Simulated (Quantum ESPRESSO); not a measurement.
# CaS (Oldhamite): modes at Γ and the response to a field

Aim: the zone-centre modes of CaS (Oldhamite).

Calculated with Quantum ESPRESSO 7.5; DFT LDA, scalar-relativistic, plane waves, PseudoDojo norm-conserving pseudopotentials.

The database entry behind the starting cell differs from later determinations by our own check (0.1 to 0.3 % short, probably kX units), so it need not match the best structure at ambient conditions.

## (1) Starting point

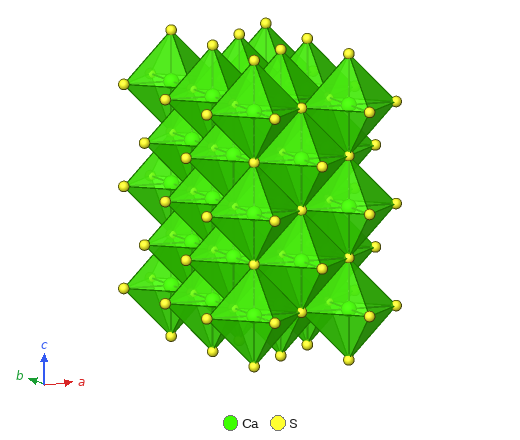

Start, viewed slightly off an axis; calcium green, sulfur yellow. 1×2×2 cells are drawn. This picture shows the conventional cell, with its axes. Some periodic images of atoms are drawn too.

## (2) A probe with smearing

Before anything dear is run, a loose run with smearing shows whether this is a metal and how far the cell is from rest.

probe.in

```
&CONTROL
  calculation = 'scf'
  prefix      = 'x'
  outdir      = './tmp'
  pseudo_dir  = './pseudo'
  tprnfor     = .true.
  tstress     = .true.
  verbosity   = 'high'
/
&SYSTEM
  ibrav       = 0
  nat         = 2
  ntyp        = 2
  ecutwfc     = 72.0
  occupations = 'smearing'
  smearing    = 'gaussian'
  degauss     = 0.01
/
&ELECTRONS
  conv_thr         = 1.0d-07
  mixing_beta      = 0.7
  electron_maxstep = 100
/
ATOMIC_SPECIES
 Ca     40.0780  Ca.upf
 S      32.0600  S.upf
CELL_PARAMETERS angstrom
     0.000000000    2.843000000    2.843000000
     2.843000000    0.000000000    2.843000000
     2.843000000    2.843000000    0.000000000
ATOMIC_POSITIONS crystal
 Ca     0.000000000   0.000000000   0.000000000
 S      0.500000000   0.500000000   0.500000000
K_POINTS automatic
 6 6 6 0 0 0
```

Command:

```sh
> OMP_NUM_THREADS=1 mpirun -n 4 pw.x -nk 4 -in probe.in > probe.out
```

Output:

```text
[banners, grids, parts of the stress and lines that vanish by symmetry left out]
Program PWSCF v.7.5
     Message from routine setup:
     using ibrav=0 with symmetry is DISCOURAGED, use correct ibrav instead
[...]
kinetic-energy cutoff     =      72.0000  Ry
     charge density cutoff     =     288.0000  Ry
     scf convergence threshold =      1.0E-07
[...]
Exchange-correlation= SLA  PW   NOGX NOGC
                           (   1   4   0   0   0   0   0)
[...]
48 Sym. Ops., with inversion, found
[...]
(     0          1          0      )
                  (     0          0          1      )
[...]
( -0.0000000  1.0000000  0.0000000 )
                  ( -0.0000000  0.0000000  1.0000000 )
[...]
(     1          0         -1      )
                  (     0          0         -1      )
[...]
(  0.0000000 -1.0000000 -0.0000000 )
[...]
(    -1          1          0      )
                  (     0          1         -1      )
[...]
( -1.0000000  0.0000000 -0.0000000 )
                  ( -0.0000000  1.0000000 -0.0000000 )
[...]
number of k points=    16  Gaussian smearing, width (Ry)=  0.0100
[...]
End of self-consistent calculation
[...]
the Fermi energy is     7.0862 ev
!    total energy              =     -99.79719379 Ry
[...]
convergence has been achieved in   5 iterations
[...]
atom    1 type  1   force =     0.00000000    0.00000000    0.00000000
     atom    2 type  2   force =     0.00000000    0.00000000   -0.00000000
[...]
Total force =     0.000000     Total SCF correction =     0.000000
[...]
total   stress  (Ry/bohr**3)                   (kbar)     P=      -38.68
[...]
XML data file, charge density, pseudopotentials, collected wavefunctions

   JOB DONE.
```

Elapsed: 6.9 s, on 4 MPI ranks of AMD EPYC (Zen 3), shared host.

Numbers from this step:

```yaml
volume_per_atom: 22.98 Å³
pressure: -3.868 GPa
gap_on_the_k_mesh: 2.139 eV
```

A gap of 2.1 eV opens on this mesh, so the crystal is taken as an insulator; the start stands at -3.9 GPa.

## (3) Relaxation

The relaxation runs at a cutoff a fifth above that of the response, since stress converges more slowly with the basis than frequencies do. Forces and stress are brought to rest with tight thresholds.

relax.in

```
&CONTROL
  calculation   = 'vc-relax'
  prefix        = 'x'
  outdir        = './tmp'
  pseudo_dir    = './pseudo'
  tprnfor       = .true.
  tstress       = .true.
  forc_conv_thr = 2.0d-05
  etot_conv_thr = 1.0d-07
  nstep         = 40
/
&SYSTEM
  ibrav       = 0
  nat         = 2
  ntyp        = 2
  ecutwfc     = 86
  occupations = 'fixed'
  nbnd        = 10
/
&ELECTRONS
  conv_thr         = 1.0d-11
  mixing_beta      = 0.7
  electron_maxstep = 100
/
&IONS
/
&CELL
  press_conv_thr = 0.2
/
ATOMIC_SPECIES
 Ca     40.0780  Ca.upf
 S      32.0600  S.upf
CELL_PARAMETERS angstrom
     0.000000000    2.843000000    2.843000000
     2.843000000    0.000000000    2.843000000
     2.843000000    2.843000000    0.000000000
ATOMIC_POSITIONS crystal
 Ca     0.000000000   0.000000000   0.000000000
 S      0.500000000   0.500000000   0.500000000
K_POINTS automatic
 8 8 8 0 0 0
```

Command:

```sh
> OMP_NUM_THREADS=1 mpirun -n 4 pw.x -nk 4 -in relax.in > relax.out
```

Output:

```text
[banners, grids, parts of the stress and lines that vanish by symmetry left out]
[banner, memory and clock lines left out]
Program PWSCF v.7.5

[...]
kinetic-energy cutoff     =      86.0000  Ry
     charge density cutoff     =     344.0000  Ry
     scf convergence threshold =      1.0E-11
[...]
energy convergence thresh.=      1.0E-07
     force convergence thresh. =      2.0E-05
     press convergence thresh. =      2.0E-01
     Exchange-correlation= SLA  PW   NOGX NOGC
                           (   1   4   0   0   0   0   0)
[...]
48 Sym. Ops., with inversion, found
[...]
number of k points=    29
[...]
c_bands:  1 eigenvalues not converged
[...]
End of self-consistent calculation
[...]
highest occupied, lowest unoccupied level (ev):     5.8594    8.0013
!    total energy              =     -99.79724928 Ry
[...]
convergence has been achieved in  11 iterations
[...]
atom    1 type  1   force =     0.00000000   -0.00000000   -0.00000000
     atom    2 type  2   force =    -0.00000000    0.00000000    0.00000000
     Total force =     0.000000     Total SCF correction =     0.000000
[...]
total   stress  (Ry/bohr**3)                   (kbar)     P=      -38.93
[...]
number of bfgs steps    =   0
[...]
CELL_PARAMETERS (angstrom)
[...]
ATOMIC_POSITIONS (crystal)
Ca              -0.0000000000        0.0000000000       -0.0000000000
S                0.5000000000        0.5000000000        0.5000000000
[...]
New effective cutoffs (rho, wfc):  347.89   87.15
[...]
End of self-consistent calculation
[...]
highest occupied, lowest unoccupied level (ev):     6.0705    8.1648
!    total energy              =     -99.79865165 Ry
[...]
convergence has been achieved in   7 iterations
[...]
atom    1 type  1   force =    -0.00000000   -0.00000000   -0.00000000
     atom    2 type  2   force =    -0.00000000    0.00000000    0.00000000
     Total force =     0.000000     Total SCF correction =     0.000000
[...]
total   stress  (Ry/bohr**3)                   (kbar)     P=      -28.35
[...]
number of bfgs steps    =   1
[...]
CELL_PARAMETERS (angstrom)
[...]
ATOMIC_POSITIONS (crystal)
Ca              -0.0000000000        0.0000000000       -0.0000000000
S                0.5000000000        0.5000000000        0.5000000000
[...]
New effective cutoffs (rho, wfc):  354.95   88.91
[...]
End of self-consistent calculation
[...]
highest occupied, lowest unoccupied level (ev):     6.3990    8.4159
!    total energy              =     -99.79985679 Ry
[...]
convergence has been achieved in  10 iterations
[...]
atom    1 type  1   force =     0.00000000    0.00000000    0.00000000
     atom    2 type  2   force =     0.00000000   -0.00000000   -0.00000000
     Total force =     0.000000     Total SCF correction =     0.000000
[...]
total   stress  (Ry/bohr**3)                   (kbar)     P=      -10.48
[...]
number of bfgs steps    =   2
[...]
CELL_PARAMETERS (angstrom)
[...]
ATOMIC_POSITIONS (crystal)
[...]
New effective cutoffs (rho, wfc):  359.06   89.94
[...]
End of self-consistent calculation
[...]
highest occupied, lowest unoccupied level (ev):     6.5921    8.5618
!    total energy              =     -99.80002514 Ry
[...]
convergence has been achieved in  11 iterations
[...]
atom    1 type  1   force =     0.00000000    0.00000000    0.00000000
     atom    2 type  2   force =     0.00000000   -0.00000000   -0.00000000
     Total force =     0.000000     Total SCF correction =     0.000000
[...]
total   stress  (Ry/bohr**3)                   (kbar)     P=        0.83
[...]
number of bfgs steps    =   3
[...]
CELL_PARAMETERS (angstrom)
[...]
ATOMIC_POSITIONS (crystal)
[...]
New effective cutoffs (rho, wfc):  358.76   89.87
[...]
End of self-consistent calculation
[...]
highest occupied, lowest unoccupied level (ev):     6.5779    8.5511
!    total energy              =     -99.80002615 Ry
[...]
convergence has been achieved in   8 iterations
[...]
atom    1 type  1   force =     0.00000000   -0.00000000   -0.00000000
     atom    2 type  2   force =    -0.00000000    0.00000000    0.00000000
     Total force =     0.000000     Total SCF correction =     0.000000
[...]
total   stress  (Ry/bohr**3)                   (kbar)     P=       -0.02
[...]
number of bfgs steps    =   4
[...]
small trust_radius: resetting bfgs history
[...]
CELL_PARAMETERS (angstrom)
[...]
ATOMIC_POSITIONS (crystal)
[...]
New effective cutoffs (rho, wfc):  358.76   89.87
[...]
End of self-consistent calculation
[...]
highest occupied, lowest unoccupied level (ev):     6.5780    8.5512
!    total energy              =     -99.80002615 Ry
[...]
convergence has been achieved in   3 iterations
[...]
atom    1 type  1   force =    -0.00000000   -0.00000000    0.00000000
     atom    2 type  2   force =     0.00000000    0.00000000   -0.00000000
     Total force =     0.000000     Total SCF correction =     0.000000
[...]
total   stress  (Ry/bohr**3)                   (kbar)     P=       -0.01
[...]
bfgs converged in   6 scf cycles and   5 bfgs steps
[...]
End of BFGS Geometry Optimization
     Final enthalpy           =     -99.8000261490 Ry
     File ./tmp/x.bfgs deleted, as requested
[...]
CELL_PARAMETERS (angstrom)
[...]
ATOMIC_POSITIONS (crystal)
Ca              -0.0000000000        0.0000000000       -0.0000000000
S                0.5000000000        0.5000000000        0.5000000000
[...]
Final scf calculation at the relaxed structure.
[...]
kinetic-energy cutoff     =      86.0000  Ry
     charge density cutoff     =     344.0000  Ry
     scf convergence threshold =      1.0E-13
[...]
press convergence thresh. =      2.0E-01
     Exchange-correlation= SLA  PW   NOGX NOGC
                           (   1   4   0   0   0   0   0)
[...]
48 Sym. Ops., with inversion, found
[...]
number of k points=    29
[...]
c_bands:  2 eigenvalues not converged
     c_bands:  2 eigenvalues not converged
     c_bands:  2 eigenvalues not converged
     c_bands:  1 eigenvalues not converged
     c_bands:  1 eigenvalues not converged
     c_bands:  2 eigenvalues not converged
     c_bands:  2 eigenvalues not converged
[...]
End of self-consistent calculation
[...]
highest occupied, lowest unoccupied level (ev):     6.5780    8.5512
!    total energy              =     -99.80002373 Ry
[...]
convergence has been achieved in  13 iterations
[...]
atom    1 type  1   force =     0.00000000   -0.00000000   -0.00000000
     atom    2 type  2   force =     0.00000000    0.00000000   -0.00000000
     Total force =     0.000000     Total SCF correction =     0.000000
[...]
total   stress  (Ry/bohr**3)                   (kbar)     P=       -0.02
[...]
XML data file, charge density, pseudopotentials, collected wavefunctions
```

Wall time 92 s (4 MPI ranks).

Step by step:

```csv
step,energy less that of the first step (eV),largest force (eV/Å),pressure (GPa),volume (Å³)
1,0.0000,0.0000,-3.89,45.96
2,-0.0191,0.0000,-2.83,45.05
3,-0.0355,0.0000,-1.05,43.71
4,-0.0378,0.0000,0.08,42.97
5,-0.0378,0.0000,0.00,43.02
6,-0.0378,0.0000,0.00,43.02
7,-0.0377,0.0000,0.00,43.02
```

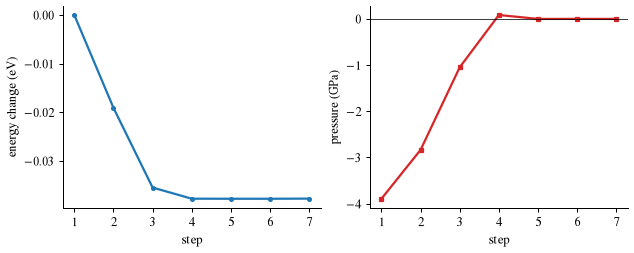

Energy and pressure along the relaxation.

```csv
"conventional cell, symmetrised",before,after,change
a (Å),5.686,5.562,-2.2 %
b (Å),5.686,5.562,-2.2 %
c (Å),5.686,5.562,-2.2 %
volume (Å³/atom),22.98,21.51,-6.4 %
```

Final coordinates:

```
CELL_PARAMETERS angstrom
0.00000 2.78110 2.78110
2.78110 0.00000 2.78110
2.78110 2.78110 0.00000
ATOMIC_POSITIONS crystal
Ca 0.00000 0.00000 0.00000
S 0.50000 0.50000 0.50000
```

The last row of the table of steps is pw.x's closing run on a basis chosen anew for the final cell, so its energy can jump.

Read from the output:

- volume per atom: 21.51 Å³
- pressure: -0.002 GPa
- gap on the k-mesh: 1.973 eV

The volume changes by -6.4 % from the cell with which this run began.

## (4) Self-consistent run for the response

Perturbation theory inherits every error of the wavefunctions, so the threshold is set near the limit of the arithmetic. With a gap, occupations are fixed, which also allows the response to an electric field.

scf.in

```
&CONTROL
  calculation = 'scf'
  prefix      = 'x'
  outdir      = './tmp'
  pseudo_dir  = './pseudo'
  tprnfor     = .true.
  tstress     = .true.
/
&SYSTEM
  ibrav       = 0
  nat         = 2
  ntyp        = 2
  ecutwfc     = 72.0
  occupations = 'fixed'
  nbnd        = 10
/
&ELECTRONS
  conv_thr         = 1.0d-12
  mixing_beta      = 0.7
  electron_maxstep = 100
/
ATOMIC_SPECIES
 Ca     40.0780  Ca.upf
 S      32.0600  S.upf
CELL_PARAMETERS angstrom
     0.000000000    2.781100292    2.781100292
     2.781100292    0.000000000    2.781100292
     2.781100292    2.781100292    0.000000000
ATOMIC_POSITIONS crystal
 Ca     0.000000000   0.000000000   0.000000000
 S      0.500000000   0.500000000   0.500000000
K_POINTS automatic
 8 8 8 0 0 0
```

Command:

```sh
> OMP_NUM_THREADS=1 mpirun -n 4 pw.x -nk 4 -in scf.in > scf.out
```

Output:

```text
[banners, grids, parts of the stress and lines that vanish by symmetry left out]
[banner, memory and clock lines left out]
Program PWSCF v.7.5

[...]
kinetic-energy cutoff     =      72.0000  Ry
     charge density cutoff     =     288.0000  Ry
     scf convergence threshold =      1.0E-12
[...]
Exchange-correlation= SLA  PW   NOGX NOGC
                           (   1   4   0   0   0   0   0)
[...]
48 Sym. Ops., with inversion, found
[...]
number of k points=    29
[...]
c_bands:  1 eigenvalues not converged
[...]
End of self-consistent calculation
[...]
highest occupied, lowest unoccupied level (ev):     6.5780    8.5512
!    total energy              =     -99.80001574 Ry
[...]
convergence has been achieved in  13 iterations
[...]
atom    1 type  1   force =     0.00000000    0.00000000    0.00000000
     atom    2 type  2   force =     0.00000000    0.00000000   -0.00000000
     Total force =     0.000000     Total SCF correction =     0.000000
[...]
total   stress  (Ry/bohr**3)                   (kbar)     P=       -0.03
[...]
XML data file, charge density, pseudopotentials, collected wavefunctions
```

It took 18 s on 4 MPI ranks.

This step gave:

| Quantity | Value |
| --- | --- |
| pressure | -0.003000 GPa |

The cell stands at -0.0030 GPa, close enough for phonons.

[end of part 1 of 2]

[Host names and launcher messages were left out of these logs when they were recorded.]

[Logs are printed without paths, hosts, clocks, repeated set-up lines and the standing remarks that a program may print on its own settings, such as how far it seeks lower states.]

[Hosts, paths, dates, database ids (printed as entryN), source tags and the programs' standing remarks are cut or masked in the printed files.]
